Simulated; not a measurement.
**Ti3Al: a two-dimensional strain map**

The task, for Ti3Al: strain the cell in the xy plane and along z independently.

Computed with an electronic-structure code (DFT r2SCAN, scalar-relativistic, plane waves, PAW, unless a step's input says otherwise).

2 further runs of the same task are left out: 2 set aside as unsound or not needed.

## Step 1: The system as given

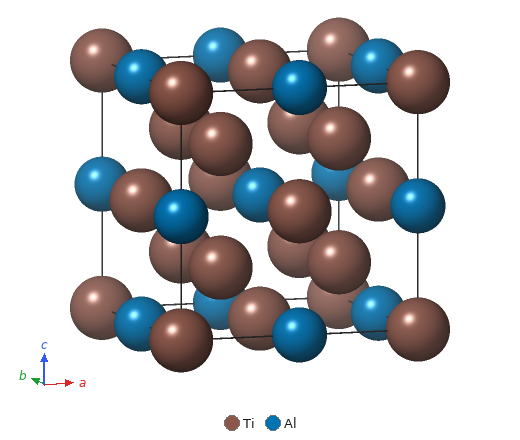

Start, viewed slightly off an axis; titanium brown, aluminium blue. Atoms on the faces are drawn again on the opposite ones. The cell drawn here is the conventional one.

Coordinates:

```cif
data_structure
_symmetry_space_group_name_H-M 'P 1'
_symmetry_Int_Tables_number 1
_cell_length_a 4.5684
_cell_length_b 4.5684
_cell_length_c 4.5684
_cell_angle_alpha 60.000
_cell_angle_beta 60.000
_cell_angle_gamma 60.000
_cell_volume 67.42
loop_
_atom_site_label
_atom_site_type_symbol
_atom_site_fract_x
_atom_site_fract_y
_atom_site_fract_z
_atom_site_occupancy
Ti1 Ti 0.75000 0.75000 0.75000 1
Ti2 Ti 0.25000 0.25000 0.25000 1
Ti3 Ti 0.00000 0.00000 0.00000 1
Al1 Al 0.50000 0.50000 0.50000 1
```

It goes back to an entry of the Materials Project, which need not be the stable form.

It is the result of an earlier relaxation at this level (volume 16.85 Å³/atom; gap on the mesh: none (metal), site moments up to 1.4 μB).

## Step 2: The undisturbed cell

Input file input.yaml:

```yaml
crystal:
  lattice:
    - [0.0, 3.2303620199, 3.2303620199]
    - [3.2303620199, 0.0, 3.2303620199]
    - [3.2303620199, 3.2303620199, 0.0]
  atoms:
    - { symbol: Ti, position: [0.75, 0.75, 0.75], spin: 0.3 }
    - { symbol: Ti, position: [0.25, 0.25, 0.25], spin: 0.3 }
    - { symbol: Ti, position: [0.0, 0.0, 0.0], spin: 1.5 }
    - { symbol: Al, position: [0.5, 0.5, 0.5] }
basis:
  ecutwfc: 500
kpoints:
  mp_grid: { grid: [14, 14, 14] }
hamiltonian:
  xc: r2scan
scf:
  occupations: { method: gaussian, width: 0.15 }
output:
  forces: true
  stress: true
  eigenvalues: true
  populations: true
  write_density: true
  write_potential: true
  elf: true
  volumetric_format: npy
magnetization:
  spin_polarized: true
```

Command:

```console
dft run input.yaml --threads 2 --pin off --max-ram 5120MiB --backend cpu --events-out ev --progress --plain --runs-dir out
```

Standard output, cut to the lines that bear on the results:

```text
Warning: RAYON_NUM_THREADS=2 ignored (pool sized by the plan → 2); use --threads N
[...]
Pseudopotentials: kind: paw
Pseudopotential: Ti, paw, valence charge 12, recommended cutoff 500 eV (meta_gga), Ti.paw
Pseudopotential: Al, paw, valence charge 3, recommended cutoff 500 eV (meta_gga), Al.paw
Functional definition: r2SCAN
[...]
Crystal: 4 atoms, lattice volume = 67.419 Å³
Basis set: ecut = 500 eV, 1687 PW (Γ), exchange–correlation on 144×144×144 points (64 copies of the dense FFT grid, shifted against one another)
Bands: 25, of which v1, the nominal top of the filled ones, is band 20 counted from 1 (19 counted from 0)
Symmetry: 48 space group operations
Space group: Fm-3m (ITA 225), of the structure as read, at distance tolerance 4.1e-5 Å
Magnetic group: BNS 225.116 (UNI 1618), of the structure as read, at distance tolerance 4.1e-5 Å
k-points: 104 of 2744
[...]
Starting moments: Σ|m| = 2.1 μB on 3 of 4 sites
[...]
SCF iter   1: F=—  HF=-8054.842314 eV  |F-HF|=—  |Δ(HF+E_count)|=         —  Δρ=3.64e-2 (↑3.64e-2 ↓2.39e-2)  dr2=2.28e0  dr2_τ=1.70e-2  dr2_m=1.08e-1  M=1.966 μB ∫|m|=2.012 μB  β_m=1.00  ethr=3.10e-3  ⟨swp⟩=4.3  Hψ=21493  notcnv=0
[...]
spin=Collinear: Kerker preconditioning applied to the charge; magnetization (m = ρ↑ − ρ↓) channel mixes plain (no charge-response kernel on spin).
[...]
this state was not tested for a lower state beside it, because the mixer in use, unlike msr1, does not test its closes by its own steps (another_mixer; see scf.mixing.algorithm and scf.lower_state_search)
SCF converged after 16 iterations
Magnetization: 2.4539 μB (20.7270 up, 18.2730 down)
Absolute magnetization: 2.7116 μB (∫|ρ↑−ρ↓|, with the PAW one-centre terms)
Spin contamination: 0.2193 ħ² per cell (⟨S²⟩ above its minimum at these occupations)
Per-site moments (μB) at R_I (Å): [(0.2840508731926647, 1.1539999237196974), (0.28405087319266475, 1.1539999237196974), (1.3537816805051985, 1.1539999237196974), (-0.05706845650318068, 1.1539999237196974)]
Free energy (F): -8054.493944 eV
[...]
E sigma→0 (E₀):  -8054.474559 eV
Entropy (-TS):   -0.038770 eV (-9.692 meV/atom)
Fermi energy:    11.990950 eV
[...]
--- Forces (eV/Å), atoms counted from 1 ---
  atom   1  Ti    -0.00000000     0.00000000    -0.00000000
  atom   2  Ti     0.00000000    -0.00000000    -0.00000000
  atom   3  Ti    -0.00000000     0.00000000     0.00000000
  atom   4  Al     0.00000000    -0.00000000    -0.00000000
[...]
--- Stress (GPa, compression-positive) ---
        0.009321       0.000000       0.000000
       -0.000000       0.009321       0.000000
       -0.000000       0.000000       0.009321
  P = ⅓ Tr σ = 0.0093 GPa (0.093 kbar)
--- Band table (eV; the first three rows and the last of 208) ---
[... band rows left out ...]
[...]
--- Löwdin populations: 4 sites ---
  site symbol       q [e]    m [muB]
     0     Ti     11.5073     0.3450
     1     Ti     11.5073     0.3450
     2     Ti     11.6512     1.7296
     3     Al      3.9595    -0.0818
  spilling = 0.009610 (of n_electrons = 39.000000)
```

Run time: 39 s. Hardware: 2 threads of Intel Xeon Platinum 8259CL at 2.50GHz (Skylake/Cascade Lake), shared host; peak memory 0.89 GiB.

By site:

| atom | moment in the atom's sphere (μB) | Löwdin electrons |
| --- | --- | --- |
| Ti1 | 0.28 | 11.51 |
| Ti2 | 0.28 | 11.51 |
| Ti3 | 1.35 | 11.65 |
| Al4 | -0.06 | 3.96 |

The Löwdin counts miss 0.37 of the 39 electrons, which the atomic orbitals do not span, so they are no charges.

The maps below are laid out on this run's own conventional cell (a, b, c = 6.461, 6.461, 6.461 Å).

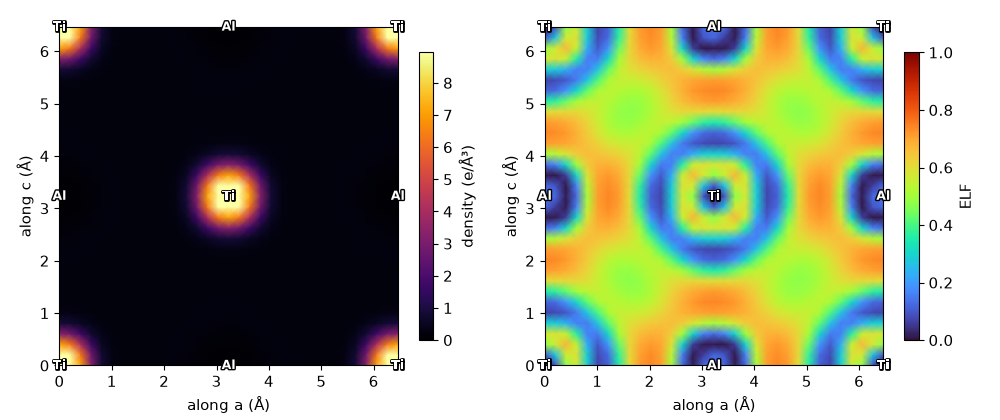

Density (left) and ELF (right) in a lattice plane of the grid's cell (edges 6.46 and 6.46 Å, at 0.000 of the third edge), which holds Ti and Al. Only atoms in the plane are labelled; the density scale stops at 8.95 e/Å³. Both are smooth fields of the valence electrons: close to the nuclei they are not physical.

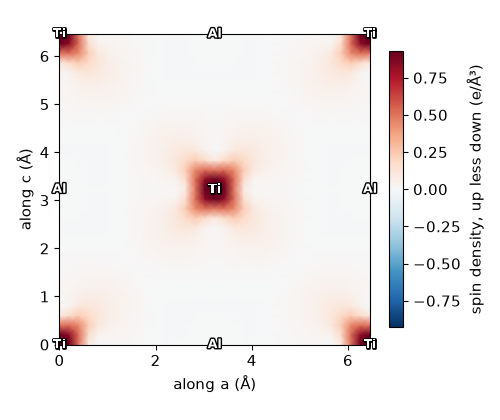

Spin density in a lattice plane of the grid's cell (edges 6.46 and 6.46 Å, at 0.000 of the third edge), which holds Ti and Al.

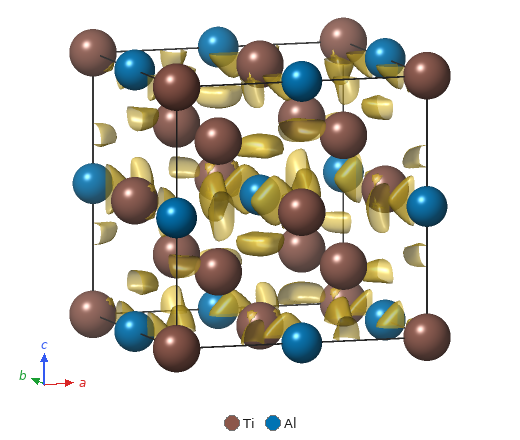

Surface of ELF = 0.68, drawn in one cell.

The highest ELF values outside the cores: 0.74 on the Al–Ti line, 1.2 Å from Al.

Reference values: F = -8054.4939 eV; pressure 0.01 GPa; largest force 0.000 eV/Å; gap on the mesh none (metal).

## Step 3: Next: a two-dimensional strain map

The cell is strained by p along both x and y and by q along z, with fractional coordinates fixed.

## Step 4: At p = -0.050, q = -0.050

input.yaml: that of step 2 with these lines changed.

```diff
@@ -2,5 +2,5 @@
   lattice:
-    - [0.0, 3.2303620199, 3.2303620199]
-    - [3.2303620199, 0.0, 3.2303620199]
-    - [3.2303620199, 3.2303620199, 0.0]
+    - [0.0, 3.0688439189, 3.0688439189]
+    - [3.0688439189, 0.0, 3.0688439189]
+    - [3.0688439189, 3.0688439189, 0.0]
   atoms:
@@ -23,6 +23,2 @@
   populations: true
-  write_density: true
-  write_potential: true
-  elf: true
-  volumetric_format: npy
 magnetization:
```

Command:

```console
dft run input.yaml --threads 2 --pin off --max-ram 5120MiB --backend cpu --events-out ev --progress --plain --runs-dir out
```

Standard output, cut to the lines that bear on the results:

```text
Warning: RAYON_NUM_THREADS=2 ignored (pool sized by the plan → 2); use --threads N
[...]
[... 4 set-up lines as earlier in the session ...]
[...]
Crystal: 4 atoms, lattice volume = 57.804 Å³
Basis set: ecut = 500 eV, 1459 PW (Γ), exchange–correlation on 128×128×128 points (64 copies of the dense FFT grid, shifted against one another)
Bands: 25, of which v1, the nominal top of the filled ones, is band 20 counted from 1 (19 counted from 0)
[... 1 set-up line as earlier in the session ...]
Space group: Fm-3m (ITA 225), of the structure as read, at distance tolerance 3.9e-5 Å
Magnetic group: BNS 225.116 (UNI 1618), of the structure as read, at distance tolerance 3.9e-5 Å
k-points: 104 of 2744
[...]
Starting moments: Σ|m| = 2.1 μB on 3 of 4 sites
[...]
Free energy (F): -8053.874137 eV
[...]
E sigma→0 (E₀):  -8053.855251 eV
Entropy (-TS):   -0.037772 eV (-9.443 meV/atom)
Fermi energy:    14.286305 eV
[...]
--- Forces (eV/Å), atoms counted from 1 ---
  atom   1  Ti    -0.00000000     0.00000000     0.00000000
  atom   2  Ti     0.00000000    -0.00000000    -0.00000000
  atom   3  Ti    -0.00000000    -0.00000000    -0.00000000
  atom   4  Al     0.00000000     0.00000000     0.00000000
[...]
--- Stress (GPa, compression-positive) ---
       23.251576       0.000000       0.000000
        0.000000      23.251576       0.000000
        0.000000       0.000000      23.251576
  P = ⅓ Tr σ = 23.2516 GPa (232.516 kbar)
--- Band table (eV; the first three rows and the last of 208) ---
[... band rows left out ...]
[...]
--- Löwdin populations: 4 sites ---
  site symbol       q [e]    m [muB]
     0     Ti     11.5727     0.2737
     1     Ti     11.5727     0.2737
     2     Ti     11.7133     1.5563
     3     Al      3.8296    -0.0320
  spilling = 0.007994 (of n_electrons = 39.000000)
```

Run time: 32 s. Hardware: 2 threads of Intel Xeon Platinum 8259CL at 2.50GHz (Skylake/Cascade Lake), shared host; peak memory 0.78 GiB.

By site:

| atom | moment in the atom's sphere (μB) | Löwdin electrons |
| --- | --- | --- |
| Ti1 | 0.23 | 11.57 |
| Ti2 | 0.23 | 11.57 |
| Ti3 | 1.19 | 11.71 |
| Al4 | -0.03 | 3.83 |

The Löwdin counts miss 0.31 of the 39 electrons, which the atomic orbitals do not span, so they are no charges.

## Step 5: At p = -0.050, q = 0.000

input.yaml: that of step 4 with these lines changed.

```diff
@@ -2,4 +2,4 @@
   lattice:
-    - [0.0, 3.0688439189, 3.0688439189]
-    - [3.0688439189, 0.0, 3.0688439189]
+    - [0.0, 3.0688439189, 3.2303620199]
+    - [3.0688439189, 0.0, 3.2303620199]
     - [3.0688439189, 3.0688439189, 0.0]
```

Command:

```console
dft run input.yaml --threads 2 --pin off --max-ram 5120MiB --backend cpu --events-out ev --progress --plain --runs-dir out
```

Standard output, cut to the lines that bear on the results:

```text
[...]
this state was not tested for a lower state beside it, because the mixer in use, unlike msr1, does not test its closes by its own steps (another_mixer; see scf.mixing.algorithm and scf.lower_state_search)
SCF converged after 15 iterations
Magnetization: 2.2737 μB (20.6368 up, 18.3632 down)
Absolute magnetization: 2.4446 μB (∫|ρ↑−ρ↓|, with the PAW one-centre terms)
Spin contamination: 0.1725 ħ² per cell (⟨S²⟩ above its minimum at these occupations)
Per-site moments (μB) at R_I (Å): [(0.25544698447745395, 1.1158648194947394), (0.255446984477454, 1.1158648194947394), (1.236445294387405, 1.1158648194947394), (-0.039892913425578054, 1.1158648194947394)]
Free energy (F): -8054.205250 eV
[...]
E sigma→0 (E₀):  -8054.185888 eV
Entropy (-TS):   -0.038723 eV (-9.681 meV/atom)
Fermi energy:    13.495838 eV
[...]
--- Forces (eV/Å), atoms counted from 1 ---
  atom   1  Ti     0.00000000     0.00000000    -0.00000000
  atom   2  Ti    -0.00000000     0.00000000     0.00000000
  atom   3  Ti     0.00000000     0.00000000     0.00000000
  atom   4  Al    -0.00000000    -0.00000000    -0.00000000
[...]
--- Stress (GPa, compression-positive) ---
       15.141105       0.000000      -0.000000
        0.000000      15.141105      -0.000000
       -0.000000      -0.000000      12.180233
  P = ⅓ Tr σ = 14.1541 GPa (141.541 kbar)
--- Band table (eV; the first three rows and the last of 488) ---
  k-point 0 ↑: bands = ["-45.5289", "-45.3285", "-45.2448", "-20.9388", "-20.8611", "-20.8611", "-20.6967", "-20.6967", "-20.6807", "-20.3510", "-20.3282", "-20.3282", "5.0333", "11.2547", "11.2649", "11.3805", "11.3805", "11.4627", "12.7867", "12.8178", "12.8178", "15.9497", "15.9497", [...]
--- Löwdin populations: 4 sites ---
  site symbol       q [e]    m [muB]
     0     Ti     11.5510     0.3080
     1     Ti     11.5510     0.3080
     2     Ti     11.6923     1.6059
     3     Al      3.8751    -0.0430
  spilling = 0.008479 (of n_electrons = 39.000000)
```

Run time: 76 s. Hardware: 2 threads of Intel Xeon Platinum 8259CL at 2.50GHz (Skylake/Cascade Lake), shared host; peak memory 1.1 GiB.

## Step 6: p = -0.050, q = 0.050

input.yaml: that of step 5 with these lines changed.

```diff
@@ -2,4 +2,4 @@
   lattice:
-    - [0.0, 3.0688439189, 3.2303620199]
-    - [3.0688439189, 0.0, 3.2303620199]
+    - [0.0, 3.0688439189, 3.3918801209]
+    - [3.0688439189, 0.0, 3.3918801209]
     - [3.0688439189, 3.0688439189, 0.0]
@@ -23,2 +23,6 @@
   populations: true
+  write_density: true
+  write_potential: true
+  elf: true
+  volumetric_format: npy
 magnetization:
```

Command:

```console
dft run input.yaml --threads 2 --pin off --max-ram 5120MiB --backend cpu --events-out ev --progress --plain --runs-dir out
```

Standard output, cut to the lines that bear on the results:

```text
Warning: RAYON_NUM_THREADS=2 ignored (pool sized by the plan → 2); use --threads N
[...]
[... 4 set-up lines as earlier in the session ...]
[...]
Crystal: 4 atoms, lattice volume = 63.888 Å³
Basis set: ecut = 500 eV, 1629 PW (Γ), exchange–correlation on 144×144×128 points (64 copies of the dense FFT grid, shifted against one another)
Bands: 25, of which v1, the nominal top of the filled ones, is band 20 counted from 1 (19 counted from 0)
Symmetry: 16 space group operations
Space group: I4/mmm (ITA 139), of the structure as read, at distance tolerance 4.0e-5 Å
Magnetic group: BNS 139.531 (UNI 1191), of the structure as read, at distance tolerance 4.0e-5 Å
k-points: 244 of 2744
[...]
Starting moments: Σ|m| = 2.1 μB on 3 of 4 sites
[...]
Free energy (F): -8054.356851 eV
[...]
E sigma→0 (E₀):  -8054.335473 eV
Entropy (-TS):   -0.042755 eV (-10.689 meV/atom)
Fermi energy:    12.785147 eV
[...]
--- Forces (eV/Å), atoms counted from 1 ---
  atom   1  Ti     0.00000000     0.00000000    -0.00000000
  atom   2  Ti    -0.00000000     0.00000000     0.00000000
  atom   3  Ti     0.00000000     0.00000000     0.00000000
  atom   4  Al     0.00000000    -0.00000000     0.00000000
[...]
--- Stress (GPa, compression-positive) ---
        8.247300       0.000000      -0.000000
        0.000000       8.247300      -0.000000
       -0.000000      -0.000000       4.338057
  P = ⅓ Tr σ = 6.9442 GPa (69.442 kbar)
--- Band table (eV; the first three rows and the last of 488) ---
[... band rows left out ...]
[...]
--- Löwdin populations: 4 sites ---
  site symbol       q [e]    m [muB]
     0     Ti     11.5360     0.3849
     1     Ti     11.5360     0.3849
     2     Ti     11.6701     1.6151
     3     Al      3.9093    -0.0471
  spilling = 0.008940 (of n_electrons = 39.000000)
```

It took 85 s on 2 threads of Intel Xeon Platinum 8259CL at 2.50GHz (Skylake/Cascade Lake), shared host; peak memory 1.2 GiB.

By site:

| atom | moment in the atom's sphere (μB) | Löwdin electrons |
| --- | --- | --- |
| Ti1 | 0.31 | 11.54 |
| Ti2 | 0.31 | 11.54 |
| Ti3 | 1.26 | 11.67 |
| Al4 | -0.04 | 3.91 |

The Löwdin counts miss 0.35 of the 39 electrons, which the atomic orbitals do not span, so they are no charges.

Axes a, b and c in the maps are those of this run's conventional cell (a, b, c = 4.340, 4.340, 6.784 Å).

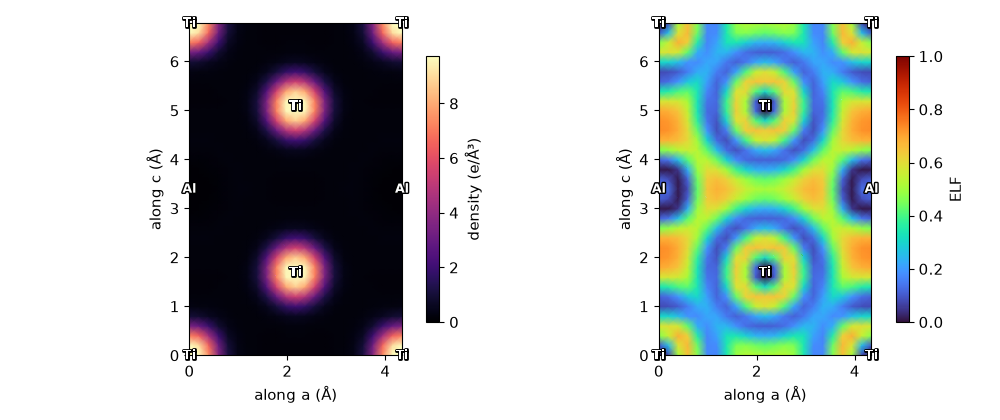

Density (left) and ELF (right) in a lattice plane of the grid's cell (edges 4.34 and 6.78 Å, at 0.000 of the third edge), which holds Ti and Al. Only atoms in the plane are labelled. Both are smooth fields of the valence electrons: close to the nuclei they are not physical.

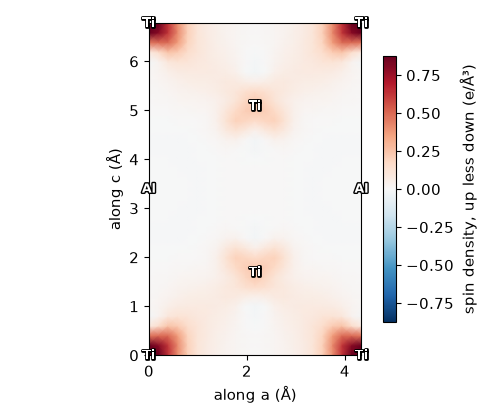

Spin density in a lattice plane of the grid's cell (edges 4.34 and 6.78 Å, at 0.000 of the third edge), which holds Ti and Al.

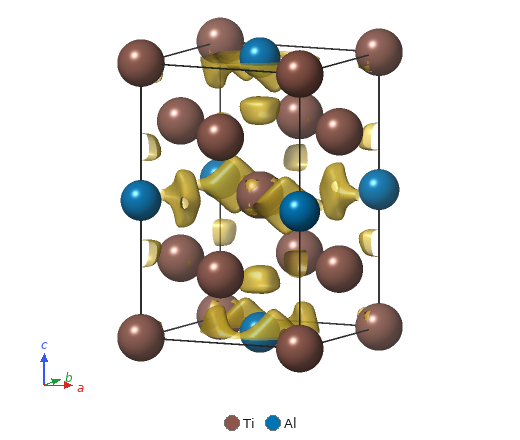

Surface of ELF = 0.67, drawn in one cell.

The highest ELF values outside the cores: 0.74 on the Al–Ti line, 1.1 Å from Al; 0.73 beside Al, off the lines to its neighbours, 1.2 Å from Al.

## Step 7: p = 0.000, q = -0.050

input.yaml: that of step 6 with these lines changed.

```diff
@@ -2,5 +2,5 @@
   lattice:
-    - [0.0, 3.0688439189, 3.3918801209]
-    - [3.0688439189, 0.0, 3.3918801209]
-    - [3.0688439189, 3.0688439189, 0.0]
+    - [0.0, 3.2303620199, 3.0688439189]
+    - [3.2303620199, 0.0, 3.0688439189]
+    - [3.2303620199, 3.2303620199, 0.0]
   atoms:
```

Command:

```console
dft run input.yaml --threads 2 --pin off --max-ram 5120MiB --backend cpu --events-out ev --progress --plain --runs-dir out
```

Standard output, cut to the lines that bear on the results:

```text
[...]
the search or the solves at the SCF's close seem to have found levels that the self-consistency loop had missed (the run counts 2). By its estimate they hold under 1e-12 electrons; where the run keeps them, the occupations were computed again with them
this state was not tested for a lower state beside it, because the mixer in use, unlike msr1, does not test its closes by its own steps (another_mixer; see scf.mixing.algorithm and scf.lower_state_search)
SCF converged after 16 iterations
Magnetization: 2.3936 μB (20.6968 up, 18.3032 down)
Absolute magnetization: 2.5894 μB (∫|ρ↑−ρ↓|, with the PAW one-centre terms)
Spin contamination: 0.1847 ħ² per cell (⟨S²⟩ above its minimum at these occupations)
Per-site moments (μB) at R_I (Å): [(0.28039480779782755, 1.1350925335255921), (0.28039480779782716, 1.1350925335255921), (1.2938396661374918, 1.1350925335255921), (-0.04831521368993375, 1.1350925335255921)]
Free energy (F): -8054.403631 eV
[...]
E sigma→0 (E₀):  -8054.384098 eV
Entropy (-TS):   -0.039066 eV (-9.766 meV/atom)
Fermi energy:    12.733663 eV
[...]
--- Forces (eV/Å), atoms counted from 1 ---
  atom   1  Ti    -0.00000000     0.00000000     0.00000000
  atom   2  Ti    -0.00000000     0.00000000     0.00000000
  atom   3  Ti    -0.00000000     0.00000000     0.00000000
  atom   4  Al     0.00000000     0.00000000     0.00000000
[...]
--- Stress (GPa, compression-positive) ---
        5.233966       0.000000       0.000000
        0.000000       5.233966       0.000000
        0.000000       0.000000       9.075997
  P = ⅓ Tr σ = 6.5146 GPa (65.146 kbar)
--- Band table (eV; the first three rows and the last of 488) ---
[... band rows left out ...]
[...]
--- Löwdin populations: 4 sites ---
  site symbol       q [e]    m [muB]
     0     Ti     11.5292     0.3408
     1     Ti     11.5292     0.3408
     2     Ti     11.6703     1.6663
     3     Al      3.9190    -0.0614
  spilling = 0.009034 (of n_electrons = 39.000000)
```

Run time: 83 s. Hardware: 2 threads of Intel Xeon Platinum 8259CL at 2.50GHz (Skylake/Cascade Lake), shared host; peak memory 1.2 GiB.

Site by site:

| atom | moment in the atom's sphere (μB) | Löwdin electrons |
| --- | --- | --- |
| Ti1 | 0.28 | 11.53 |
| Ti2 | 0.28 | 11.53 |
| Ti3 | 1.29 | 11.67 |
| Al4 | -0.05 | 3.92 |

The Löwdin counts miss 0.35 of the 39 electrons, which the atomic orbitals do not span, so they are no charges.

The maps below are laid out on this run's own conventional cell (a, b, c = 4.568, 4.568, 6.138 Å).

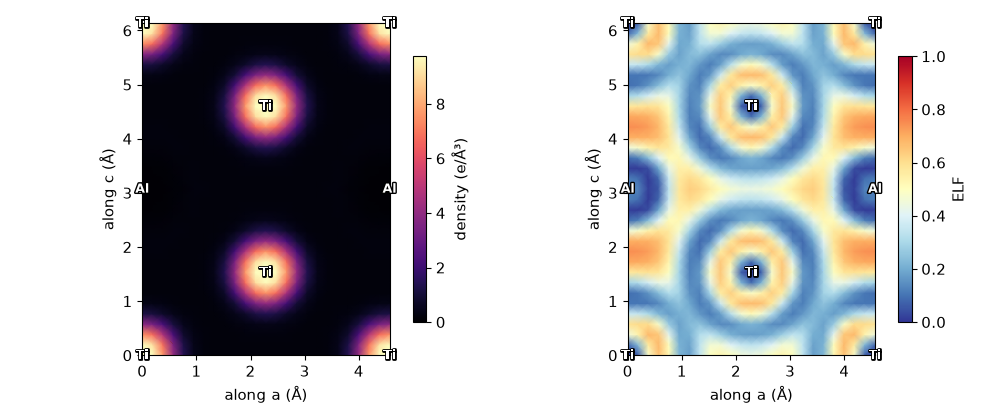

Density (left) and ELF (right) in a lattice plane of the grid's cell (edges 4.57 and 6.14 Å, at 0.000 of the third edge), which holds Ti and Al. Only atoms in the plane are labelled. Both are smooth fields of the valence electrons: close to the nuclei they are not physical.

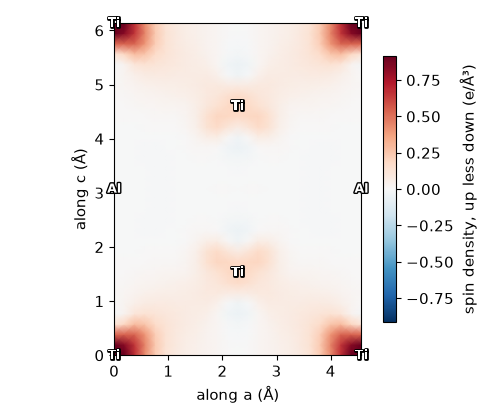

Spin density in a lattice plane of the grid's cell (edges 4.57 and 6.14 Å, at 0.000 of the third edge), which holds Ti and Al.

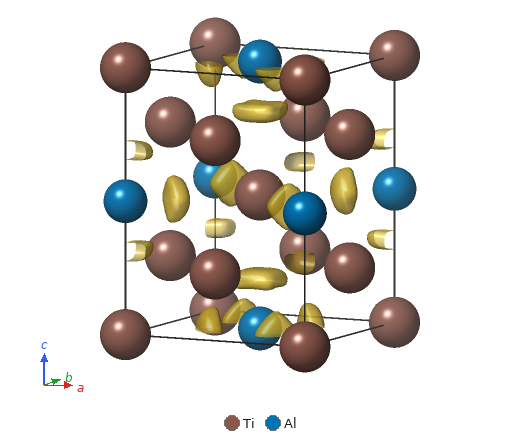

Surface of ELF = 0.69, drawn in one cell.

Maxima of ELF outside the ion cores: 0.75 on the Al–Ti line, 1.2 Å from Al.

[end of part 1 of 2]
